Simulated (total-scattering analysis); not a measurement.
# Liquid Mo₀.₈₅Cr₀.₁₅: neutron diffraction with two isotopes of Cr

The sample is liquid Mo₀.₈₅Cr₀.₁₅ at 3870 K, 432 atoms in a periodic box. The method: classical molecular dynamics, 2NN MEAM potential (Wang, Kwon, Kim and Lee, npj Comput. Mater. 9, 60 (2023)). The density is 8.35 g/cm³. All curves are averages over 5.2 ps. F(Q) was worked out twice from the same atoms, with all Cr as ⁵²Cr and as ⁵⁰Cr.

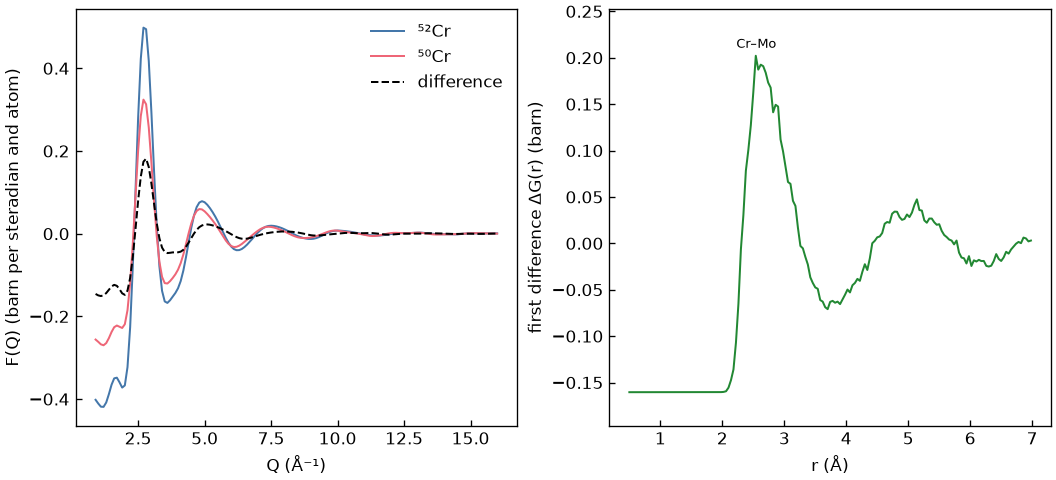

⁵²Cr scatters neutrons with a length of 4.91 fm, ⁵⁰Cr with −4.50 fm. All other atoms scatter as before, so in the difference of the two F(Q) every pair without Cr cancels. What is left weighs Cr–Mo with 99 % and Cr–Cr with 1 %. The right panel shows the same difference by distance, taken straight from the pair functions: a peak at 2.55 Å for Cr–Mo. The negative length of ⁵⁰Cr turns the waves of its pairs with other elements upside down.

Measured cost: 2 min on 1 thread of Arm Neoverse V1, shared host (LAMMPS, dynamics of 29500 steps in all, Cr4Mo23, 432 atoms).
